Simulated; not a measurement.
# Heat capacity of Ca₃GeN from its phonons

Ca₃GeN, cubic, space group Pm3̄m (No. 221), with a = 4.755 Å. The phonons behind the curve were computed with PBEsol by density-functional perturbation theory on 2 × 2 × 2 wavevectors (a plane-wave cutoff of 420 eV and 8 × 8 × 8 k-points), at the computed lattice constants.

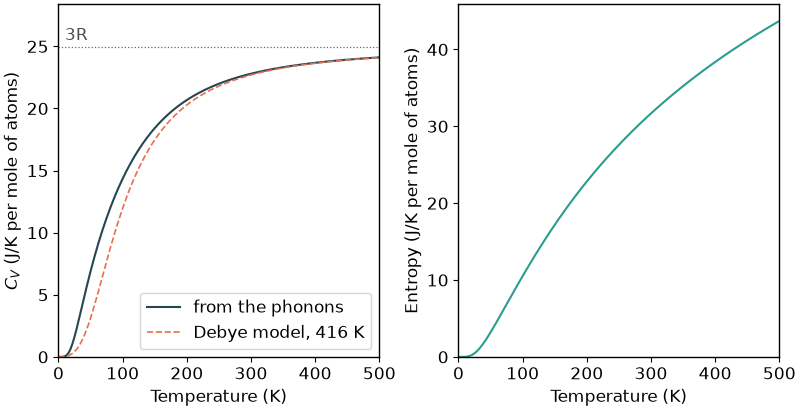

At 300 K the heat capacity is 22.8 J/K per mole of atoms, 91 % of the classical 3R = 24.9. Half of 3R is reached at 84 K and 90 % at 275 K. The highest phonon frequency is 416 cm⁻¹, which corresponds to 598 K: far below that temperature the stiffest modes are hardly excited. The dashed line is a Debye model with 416 K, taken from the second moment of the spectrum. It departs most near 59 K, where it is 3.9 J/K lower than the sum over the computed modes. The vibrational entropy at 300 K is 31.6 J/K per mole of atoms. The calculation is harmonic and at constant volume, so a measured heat capacity at constant pressure lies somewhat higher at high temperature.

Measured cost: 3.5 min on 4 threads of AMD EPYC 7R43 (Zen 3), shared host (DFPT phonons, PBEsol, Ca3GeN, 5 atoms, k-mesh 8×8×8, cutoff 420 eV, q-mesh 2×2×2).
